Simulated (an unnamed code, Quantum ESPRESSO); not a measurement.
# SmP (Fm-3m): electron-phonon coupling

Aim: phonons of metallic SmP (Fm-3m) and how strongly they couple to the electrons.

Program: Quantum ESPRESSO 7.5. Level of theory: DFT PBEsol, scalar-relativistic, plane waves, PseudoDojo norm-conserving, 4f in core pseudopotentials. Results are calculated unless marked as measured.

## Step 1: Set-up

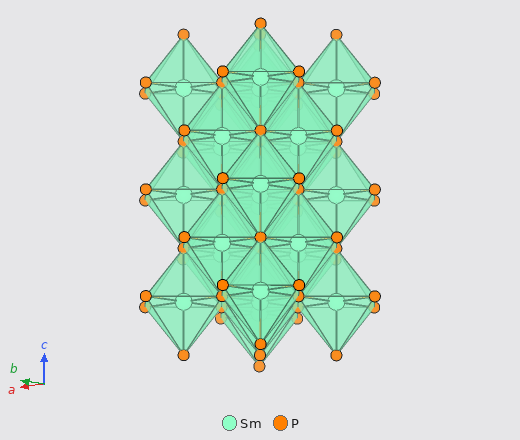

Start, viewed from a free direction; samarium green, phosphorus orange. 1×1×2 cells are drawn. This picture shows the conventional cell, with its axes. Some periodic images of atoms are drawn too.

Coordinates:

```cif
data_structure
_symmetry_space_group_name_H-M 'P 1'
_symmetry_Int_Tables_number 1
_cell_length_a 4.0729
_cell_length_b 4.0729
_cell_length_c 4.0729
_cell_angle_alpha 60.000
_cell_angle_beta 60.000
_cell_angle_gamma 60.000
_cell_volume 47.78
loop_
_atom_site_label
_atom_site_type_symbol
_atom_site_fract_x
_atom_site_fract_y
_atom_site_fract_z
_atom_site_occupancy
Sm1 Sm 0.00000 0.00000 0.00000 1
P2 P 0.50000 0.50000 0.50000 1
```

## Step 2: A first look

Before anything dear is run, a loose run with smearing shows whether this is a metal and how far the cell is from rest.

probe.in

```
 &control
    calculation='scf',
    prefix='x',
    outdir='./tmp',
    pseudo_dir='./pseudo',
    tprnfor=.true.,
    tstress=.true.,
    verbosity='high',
 /
 &system
    ibrav=0,
    nat=2,
    ntyp=2,
    ecutwfc=42.0,
    input_dft='pbesol',
    occupations='smearing',
    smearing='gaussian',
    degauss=0.01,
 /
 &electrons
    conv_thr=1.0d-07,
    mixing_beta=0.7,
    electron_maxstep=100,
 /
ATOMIC_SPECIES
 Sm    150.3600  Sm.upf
 P      30.9738  P.upf
CELL_PARAMETERS angstrom
    -2.880000000    0.000000000    2.880000000
     0.000000000    2.880000000    2.880000000
    -2.880000000    2.880000000    0.000000000
ATOMIC_POSITIONS crystal
 Sm     0.000000000   0.000000000   0.000000000
 P      0.500000000   0.500000000   0.500000000
K_POINTS automatic
 6 6 6 0 0 0
```

The run is started by

```bash
OMP_NUM_THREADS=1 mpirun -n 4 pw.x -nk 4 -in probe.in > probe.out
```

The program printed:

```text
[banners, grids, parts of the stress and lines that vanish by symmetry left out]
Program PWSCF v.7.5
     IMPORTANT: XC functional enforced from input :
     Exchange-correlation= PBESOL
                           (   1   4  10   8   0   0   0)
[...]
kinetic-energy cutoff     =      42.0000  Ry
     charge density cutoff     =     168.0000  Ry
     scf convergence threshold =      1.0E-07
[...]
Exchange-correlation= PBESOL
                           (   1   4  10   8   0   0   0)
[...]
48 Sym. Ops., with inversion, found
[...]
(     0          1          0      )
                  (     0          0          1      )
[...]
(  0.0000000  1.0000000  0.0000000 )
                  ( -0.0000000 -0.0000000  1.0000000 )
[...]
(     1          0         -1      )
[...]
( -0.0000000 -1.0000000 -0.0000000 )
[...]
(     0          1         -1      )
                  (     0          1          0      )
[...]
( -1.0000000  0.0000000  0.0000000 )
                  (  0.0000000  1.0000000 -0.0000000 )
[...]
number of k points=    16  Gaussian smearing, width (Ry)=  0.0100
[...]
End of self-consistent calculation
[...]
the Fermi energy is     9.5011 ev
!    total energy              =     -94.04013305 Ry
[...]
convergence has been achieved in   8 iterations
[...]
atom    1 type  1   force =    -0.00000000   -0.00000000    0.00000000
     atom    2 type  2   force =    -0.00000000    0.00000000   -0.00000000
[...]
Total force =     0.000000     Total SCF correction =     0.000000
[...]
total   stress  (Ry/bohr**3)                   (kbar)     P=      -21.69
[...]
XML data file, charge density, pseudopotentials, collected wavefunctions

   JOB DONE.
```

The job ended after 1.6 s (4 MPI ranks of Arm Neoverse V2, shared host; 6 s of CPU time).

Numbers from this step:

| Property | Result |
| --- | --- |
| volume per atom | 23.89 Å³ |
| pressure | -2.169 GPa |
| gap on the k-mesh | 0 eV |

No gap opens on this mesh, so smearing is kept; the start stands at -2.2 GPa.

## Step 3: Relaxing the cell and atoms

The harmonic expansion starts where the forces on the atoms vanish, and stress shifts the frequencies, so cell and atoms are relaxed with tight thresholds.

relax.in

```
 &control
    calculation='vc-relax',
    prefix='x',
    outdir='./tmp',
    pseudo_dir='./pseudo',
    tprnfor=.true.,
    tstress=.true.,
    forc_conv_thr=2.0d-05,
    etot_conv_thr=1.0d-07,
    nstep=40,
 /
 &system
    ibrav=0,
    nat=2,
    ntyp=2,
    ecutwfc=42.0,
    input_dft='pbesol',
    occupations='smearing',
    smearing='mv',
    degauss=0.02,
 /
 &electrons
    conv_thr=1.0d-11,
    mixing_beta=0.7,
    electron_maxstep=100,
 /
 &ions
 /
 &cell
    press_conv_thr=0.1,
 /
ATOMIC_SPECIES
 Sm    150.3600  Sm.upf
 P      30.9738  P.upf
CELL_PARAMETERS angstrom
    -2.880000000    0.000000000    2.880000000
     0.000000000    2.880000000    2.880000000
    -2.880000000    2.880000000    0.000000000
ATOMIC_POSITIONS crystal
 Sm     0.000000000   0.000000000   0.000000000
 P      0.500000000   0.500000000   0.500000000
K_POINTS automatic
 10 10 10 0 0 0
```

The run is started by

```bash
OMP_NUM_THREADS=1 mpirun -n 4 pw.x -nk 4 -in relax.in > relax.out
```

The program printed:

```text
[banners, grids, parts of the stress and lines that vanish by symmetry left out]
[banner, memory and clock lines left out]
Program PWSCF v.7.5

[...]
Exchange-correlation= PBESOL
                           (   1   4  10   8   0   0   0)
[...]
kinetic-energy cutoff     =      42.0000  Ry
     charge density cutoff     =     168.0000  Ry
     scf convergence threshold =      1.0E-11
[...]
energy convergence thresh.=      1.0E-07
     force convergence thresh. =      2.0E-05
     press convergence thresh. =      1.0E-01
     Exchange-correlation= PBESOL
                           (   1   4  10   8   0   0   0)
[...]
48 Sym. Ops., with inversion, found
[...]
number of k points=    47  Marzari-Vanderbilt smearing, width (Ry)=  0.0200
[...]
End of self-consistent calculation
[...]
the Fermi energy is     9.6066 ev
!    total energy              =     -94.04050491 Ry
[...]
convergence has been achieved in  14 iterations
[...]
atom    1 type  1   force =     0.00000000    0.00000000    0.00000000
     atom    2 type  2   force =    -0.00000000   -0.00000000    0.00000000
     Total force =     0.000000     Total SCF correction =     0.000000
[...]
total   stress  (Ry/bohr**3)                   (kbar)     P=      -21.67
[...]
number of bfgs steps    =   0
[...]
CELL_PARAMETERS (angstrom)
[...]
ATOMIC_POSITIONS (crystal)
Sm              -0.0000000000        0.0000000000       -0.0000000000
P                0.5000000000        0.5000000000        0.5000000000
[...]
New effective cutoffs (rho, wfc):  169.18   42.31
[...]
End of self-consistent calculation
[...]
the Fermi energy is     9.7419 ev
!    total energy              =     -94.04091523 Ry
[...]
convergence has been achieved in   7 iterations
[...]
atom    1 type  1   force =    -0.00000000   -0.00000000    0.00000000
     atom    2 type  2   force =     0.00000000    0.00000000   -0.00000000
     Total force =     0.000000     Total SCF correction =     0.000000
[...]
total   stress  (Ry/bohr**3)                   (kbar)     P=      -12.26
[...]
number of bfgs steps    =   1
[...]
CELL_PARAMETERS (angstrom)
[...]
ATOMIC_POSITIONS (crystal)
Sm               0.0000000000        0.0000000000       -0.0000000000
P                0.5000000000        0.5000000000        0.5000000000
[...]
New effective cutoffs (rho, wfc):  170.80   42.71
[...]
End of self-consistent calculation
[...]
the Fermi energy is     9.9185 ev
!    total energy              =     -94.04109902 Ry
[...]
convergence has been achieved in   9 iterations
[...]
atom    1 type  1   force =    -0.00000000   -0.00000000    0.00000000
     atom    2 type  2   force =     0.00000000    0.00000000    0.00000000
     Total force =     0.000000     Total SCF correction =     0.000000
[...]
total   stress  (Ry/bohr**3)                   (kbar)     P=        0.40
[...]
number of bfgs steps    =   2
[...]
CELL_PARAMETERS (angstrom)
[...]
ATOMIC_POSITIONS (crystal)
[...]
New effective cutoffs (rho, wfc):  170.74   42.70
[...]
End of self-consistent calculation
[...]
the Fermi energy is     9.9129 ev
!    total energy              =     -94.04109921 Ry
[...]
convergence has been achieved in   6 iterations
[...]
atom    1 type  1   force =     0.00000000    0.00000000    0.00000000
     atom    2 type  2   force =    -0.00000000   -0.00000000   -0.00000000
     Total force =     0.000000     Total SCF correction =     0.000000
[...]
total   stress  (Ry/bohr**3)                   (kbar)     P=       -0.01
[...]
number of bfgs steps    =   3
[...]
small trust_radius: resetting bfgs history
[...]
CELL_PARAMETERS (angstrom)
[...]
ATOMIC_POSITIONS (crystal)
[...]
New effective cutoffs (rho, wfc):  170.74   42.70
[...]
End of self-consistent calculation
[...]
the Fermi energy is     9.9129 ev
!    total energy              =     -94.04109921 Ry
[...]
convergence has been achieved in   3 iterations
[...]
atom    1 type  1   force =     0.00000000    0.00000000    0.00000000
     atom    2 type  2   force =     0.00000000    0.00000000    0.00000000
     Total force =     0.000000     Total SCF correction =     0.000000
[...]
total   stress  (Ry/bohr**3)                   (kbar)     P=       -0.00
[...]
bfgs converged in   5 scf cycles and   4 bfgs steps
[...]
End of BFGS Geometry Optimization
     Final enthalpy           =     -94.0410992112 Ry
     File ./tmp/x.bfgs deleted, as requested
[...]
CELL_PARAMETERS (angstrom)
[...]
ATOMIC_POSITIONS (crystal)
Sm               0.0000000000        0.0000000000       -0.0000000000
P                0.5000000000        0.5000000000        0.5000000000
[...]
Final scf calculation at the relaxed structure.
[...]
kinetic-energy cutoff     =      42.0000  Ry
     charge density cutoff     =     168.0000  Ry
     scf convergence threshold =      1.0E-13
[...]
press convergence thresh. =      1.0E-01
     Exchange-correlation= PBESOL
                           (   1   4  10   8   0   0   0)
[...]
48 Sym. Ops., with inversion, found
[...]
number of k points=    47  Marzari-Vanderbilt smearing, width (Ry)=  0.0200
[...]
c_bands:  1 eigenvalues not converged
     c_bands:  1 eigenvalues not converged
     c_bands:  1 eigenvalues not converged
     c_bands:  1 eigenvalues not converged
[...]
End of self-consistent calculation
[...]
the Fermi energy is     9.9130 ev
!    total energy              =     -94.04092167 Ry
[...]
convergence has been achieved in  13 iterations
[...]
atom    1 type  1   force =     0.00000000    0.00000000   -0.00000000
     atom    2 type  2   force =    -0.00000000   -0.00000000    0.00000000
     Total force =     0.000000     Total SCF correction =     0.000000
[...]
total   stress  (Ry/bohr**3)                   (kbar)     P=       -0.82
[...]
XML data file, charge density, pseudopotentials, collected wavefunctions
```

It took 14 s on 4 MPI ranks.

The steps of the relaxation:

```
step  energy less that of the first step (eV)  largest force (eV/Å)  pressure (GPa)  volume (Å³)
   1                                   0.0000                0.0000           -2.17        47.78
   2                                  -0.0056                0.0000           -1.23        47.25
   3                                  -0.0081                0.0000            0.04        46.58
   4                                  -0.0081                0.0000            0.00        46.60
   5                                  -0.0081                0.0000            0.00        46.60
   6                                  -0.0057                0.0000           -0.08        46.60
```

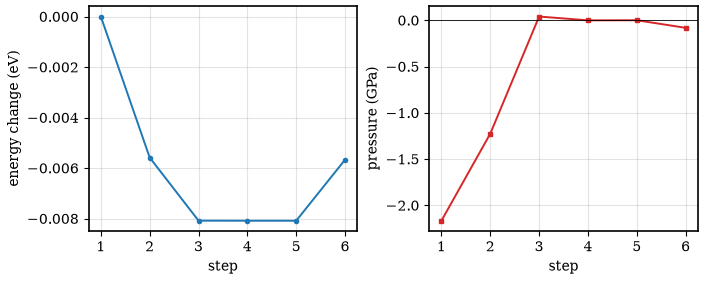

Energy and pressure along the relaxation.

```
conventional cell, symmetrised  before  after  change
                         a (Å)   5.760  5.712  -0.8 %
                         b (Å)   5.760  5.712  -0.8 %
                         c (Å)   5.760  5.712  -0.8 %
              volume (Å³/atom)   23.89  23.30  -2.5 %
```

Final coordinates:

```
Sm P
1.0
    -2.85623    0.00000    2.85623
     0.00000    2.85623    2.85623
    -2.85623    2.85623    0.00000
Sm P
1 1
Cartesian
  0.0000 0.0000 0.0000
  -2.8562 2.8562 2.8562
```

The last row of the table of steps is pw.x's closing run on a basis chosen anew for the final cell, so its energy can jump.

Numbers from this step:

* volume per atom: 23.30 Å³
* pressure: -0.08200 GPa

The volume changes by -2.5 % from the cell with which this run began.

## Step 4: Self-consistent run for the response

The response is built on this ground state, so it is converged far tighter than an energy would need. Smearing stays on, as the first look found no gap above 0.3 eV.

scf.in

```
 &control
    calculation='scf',
    prefix='x',
    outdir='./tmp',
    pseudo_dir='./pseudo',
    tprnfor=.true.,
    tstress=.true.,
 /
 &system
    ibrav=0,
    nat=2,
    ntyp=2,
    ecutwfc=42.0,
    input_dft='pbesol',
    occupations='smearing',
    smearing='mv',
    degauss=0.02,
 /
 &electrons
    conv_thr=1.0d-12,
    mixing_beta=0.7,
    electron_maxstep=100,
 /
ATOMIC_SPECIES
 Sm    150.3600  Sm.upf
 P      30.9738  P.upf
CELL_PARAMETERS angstrom
    -2.856229434    0.000000000    2.856229434
     0.000000000    2.856229434    2.856229434
    -2.856229434    2.856229434    0.000000000
ATOMIC_POSITIONS crystal
 Sm     0.000000000   0.000000000   0.000000000
 P      0.500000000   0.500000000   0.500000000
K_POINTS automatic
 12 12 12 0 0 0
```

The run is started by

```bash
OMP_NUM_THREADS=1 mpirun -n 4 pw.x -nk 4 -in scf.in > scf.out
```

The program printed:

```text
[banners, grids, parts of the stress and lines that vanish by symmetry left out]
[banner, memory and clock lines left out]
Program PWSCF v.7.5

[...]
Exchange-correlation= PBESOL
                           (   1   4  10   8   0   0   0)
[...]
kinetic-energy cutoff     =      42.0000  Ry
     charge density cutoff     =     168.0000  Ry
     scf convergence threshold =      1.0E-12
[...]
Exchange-correlation= PBESOL
                           (   1   4  10   8   0   0   0)
[...]
48 Sym. Ops., with inversion, found
[...]
number of k points=    72  Marzari-Vanderbilt smearing, width (Ry)=  0.0200
[...]
End of self-consistent calculation
[...]
the Fermi energy is     9.9387 ev
!    total energy              =     -94.04097165 Ry
[...]
convergence has been achieved in  13 iterations
[...]
atom    1 type  1   force =    -0.00000000   -0.00000000    0.00000000
     atom    2 type  2   force =     0.00000000   -0.00000000    0.00000000
     Total force =     0.000000     Total SCF correction =     0.000000
[...]
total   stress  (Ry/bohr**3)                   (kbar)     P=       -0.96
[...]
XML data file, charge density, pseudopotentials, collected wavefunctions
```

Wall time 5.2 s (4 MPI ranks); 20 s of CPU time.

Numbers from this step:

| Item | Value |
| --- | --- |
| pressure | -0.09600 GPa |

The cell stands at -0.096 GPa, close enough for phonons.

## Step 5: Levels on a dense mesh

The coupling is a sum over pairs of states at the Fermi level and needs a much denser mesh than the density does.

scf_fit.in, as its differences from scf.in of step 4:

```diff
@@ -17,5 +17,6 @@
     degauss=0.02,
+    la2F=.true.,
  /
  &electrons
-    conv_thr=1.0d-12,
+    conv_thr=1.0d-10,
     mixing_beta=0.7,
@@ -34,2 +35,2 @@
 K_POINTS automatic
- 12 12 12 0 0 0
+ 24 24 24 0 0 0
```

The run is started by

```bash
OMP_NUM_THREADS=1 mpirun -n 4 pw.x -nk 4 -in scf_fit.in > scf_fit.out
```

The program printed:

```text
[banners, grids, parts of the stress and lines that vanish by symmetry left out]
[banner, memory and clock lines left out]
Program PWSCF v.7.5

[...]
Exchange-correlation= PBESOL
                           (   1   4  10   8   0   0   0)
[...]
kinetic-energy cutoff     =      42.0000  Ry
     charge density cutoff     =     168.0000  Ry
     scf convergence threshold =      1.0E-10
[...]
Exchange-correlation= PBESOL
                           (   1   4  10   8   0   0   0)
[...]
48 Sym. Ops., with inversion, found
[...]
number of k points=   413  Marzari-Vanderbilt smearing, width (Ry)=  0.0200
[...]
End of self-consistent calculation
[...]
the Fermi energy is     9.9527 ev
!    total energy              =     -94.04099825 Ry
[...]
convergence has been achieved in  11 iterations
[...]
atom    1 type  1   force =     0.00000000   -0.00000000    0.00000000
     atom    2 type  2   force =     0.00000000    0.00000000   -0.00000000
     Total force =     0.000000     Total SCF correction =     0.000000
[...]
total   stress  (Ry/bohr**3)                   (kbar)     P=       -1.08
[...]
XML data file, charge density, pseudopotentials, collected wavefunctions
```

Wall time 23 s (4 MPI ranks); 90 s of CPU time.

This step gave:

```
pressure : -0.1080 GPa
```

## Step 6: Self-consistent run for the response

The run on the dense mesh left its levels for the electron-phonon sums; ph.x needs the ground state on the coarse mesh, so pw.x runs once more in the same folder.

scf.in is that of step 4.

The run is started by

```bash
OMP_NUM_THREADS=1 mpirun -n 4 pw.x -nk 4 -in scf.in > scf.out
```

The program printed:

```text
[banners, grids, parts of the stress and lines that vanish by symmetry left out]
[banner, memory and clock lines left out]
Program PWSCF v.7.5

[...]
Exchange-correlation= PBESOL
                           (   1   4  10   8   0   0   0)
[...]
kinetic-energy cutoff     =      42.0000  Ry
     charge density cutoff     =     168.0000  Ry
     scf convergence threshold =      1.0E-12
[...]
Exchange-correlation= PBESOL
                           (   1   4  10   8   0   0   0)
[...]
48 Sym. Ops., with inversion, found
[...]
number of k points=    72  Marzari-Vanderbilt smearing, width (Ry)=  0.0200
[...]
End of self-consistent calculation
[...]
the Fermi energy is     9.9387 ev
!    total energy              =     -94.04097165 Ry
[...]
convergence has been achieved in  13 iterations
[...]
atom    1 type  1   force =    -0.00000000   -0.00000000    0.00000000
     atom    2 type  2   force =     0.00000000   -0.00000000    0.00000000
     Total force =     0.000000     Total SCF correction =     0.000000
[...]
total   stress  (Ry/bohr**3)                   (kbar)     P=       -0.96
[...]
XML data file, charge density, pseudopotentials, collected wavefunctions
```

It took 5.2 s on 4 MPI ranks.

This step gave:

| Item | Value |
| --- | --- |
| pressure | -0.09600 GPa |

(Part 1 of 4 ends here.)

[Host names and launcher messages were left out of these logs when they were recorded.]

[Logs are printed without paths, hosts, clocks, repeated set-up lines and the standing remarks that a program may print on its own settings, such as how far it seeks lower states.]

[Hosts, paths, dates, database ids (printed as entryN), source tags and the programs' standing remarks are cut or masked in the printed files.]
